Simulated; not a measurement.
## Single-point calculation of C$_{2}$HCl$_{2}$Ga

C$_{2}$HCl$_{2}$Ga (GaCl2(CCH)), computed with RKS r2SCAN/cc-pVTZ.

Some settings of this run were made unusual or wrong on purpose. The geometry comes from this level: r2SCAN-D4/def2-SVP. Figures and captions count atoms from 1; the log counts them from 0 in places.

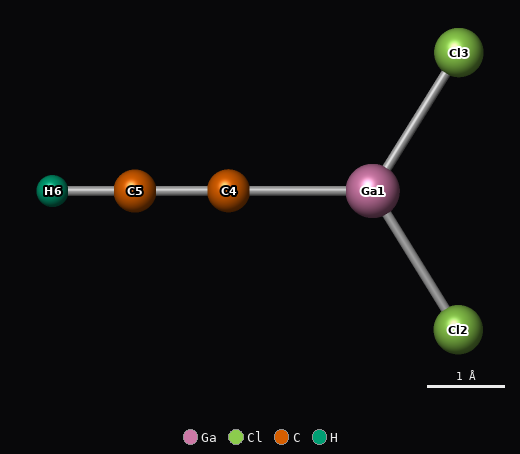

Fig. 1: The structure as given in the input (ball-and-stick view, seen on its broad side; atoms are numbered from 1 in the order of the input). Sticks mark near contacts. Bond lengths as drawn: Cl–Ga 2.13 Å, C–C 1.22 Å, C–Ga 1.88 Å and C–H 1.08 Å.

### The input
```yaml
crystal:
  periodic: [false, false, false]
  atoms:
    - {symbol: Ga, position_ang: [0.575960, 0.999379, 0.003942]}
    - {symbol: Cl, position_ang: [2.703315, 1.062961, 0.041410]}
    - {symbol: Cl, position_ang: [-0.426612, 2.876732, -0.028890]}
    - {symbol: C, position_ang: [-0.366347, -0.629084, -0.000331]}
    - {symbol: C, position_ang: [-0.974397, -1.688495, -0.005967]}
    - {symbol: H, position_ang: [-1.511920, -2.621484, -0.010175]}
basis:
  gaussian: {orbitals: cc-pVTZ, final_grid: {core_spheres: 1, valence_spheres: 1, degree: 5}}
hamiltonian: {xc: {name: r2SCAN}}
scf: {lower_state_search: off}
output: {forces: true}
```

Machine: 2 CPU threads, shared host.

Command:
```bash
dft run in.yaml --threads 2 --pin off --events-out ev --progress --plain --max-ram 20480MiB --backend cpu
```

### The program's output
```
Functional definition: r2SCAN
  name "r2SCAN"
  cite "Furness, Kaplan, Ning, Perdew & Sun, J. Phys. Chem. Lett. 11, 8208 (2020) doi:10.1021/acs.jpclett.0c02405"
  cite "Furness, Kaplan, Ning, Perdew & Sun, J. Phys. Chem. Lett. 11, 9248 (2020) doi:10.1021/acs.jpclett.0c03077"
  parent r2scan
  parameter k0 = 0.174
  parameter k1 = 0.065
  parameter a1 = 4.9479
  exchange = r2scan_x(k0 = k0, k1 = k1, a1 = a1)
  correlation = r2scan_c
these checks for a lower state are left out or cut short: stability, starts, cluster_reference, orbital_swaps, neighbouring_geometries, increment
1297 factors; their error is unknown
mean field evaluation 1: about -79507.7098 eV, gradient 5.6e1 eV
mean field evaluation 2: about -79487.4179 eV, gradient 9.9e1 eV
mean field evaluation 4: about -79513.4873 eV, gradient 2.1e1 eV
mean field evaluation 8: about -79514.5588 eV, gradient 6.5e-2 eV
mean field evaluation 16: about -79528.3114 eV, gradient 2.5e1 eV
mean field evaluation 32: about -79529.6378 eV, gradient 1.7e-1 eV
mean field -79529.63785920 eV, -2922.6602842011 hartree, gradient 4.8e-6 eV, S^2 0.000000; 0 other end points of the search recorded, 0 dependent functions left out
the calculation of the forces begins
reference -79529.63788315 eV, -2922.6602850812 hartree; 39, 39 occupied and 146, 146 virtual orbitals, 1297 factors
Total energy: -79529.63788315 eV, -2922.6602850812 hartree
Atom 0 at     0.575960     0.999379     0.003942 Å, force     2.155700     4.536928     0.023983 eV/Å
Atom 1 at     2.703315     1.062961     0.041410 Å, force     2.693308    -8.267614     0.095987 eV/Å
Atom 2 at    -0.426612     2.876732    -0.028890 Å, force    -8.298557    -2.207519    -0.148653 eV/Å
Atom 3 at    -0.366347    -0.629084    -0.000331 Å, force    -6.718215   -11.865223    -0.009746 eV/Å
Atom 4 at    -0.974397    -1.688495    -0.005967 Å, force     7.273077    12.776383     0.012953 eV/Å
Atom 5 at    -1.511920    -2.621484    -0.010175 Å, force     2.894688     5.027045     0.025476 eV/Å
Dipole moment:    -0.244268    -0.420617    -0.001549 e Å
Checks for a lower state left out: stability, starts, cluster_reference, orbital_swaps, neighbouring_geometries, increment
```

### What the run reported

| quantity | value |
| --- | --- |
| outcome | converged |
| total energy | −79529.6379 eV |
| largest force (length of the vector) | 14.701 eV/Å |
| dipole moment | 2.34 D |
| wall time | 4.3 s (CPU time 7.7 s) |
| peak memory | 0.6 GiB |

### What went wrong

This input holds a deliberate fault: grid. The run converged all the same; its numbers are those of the faulty input and shouldn't be used.
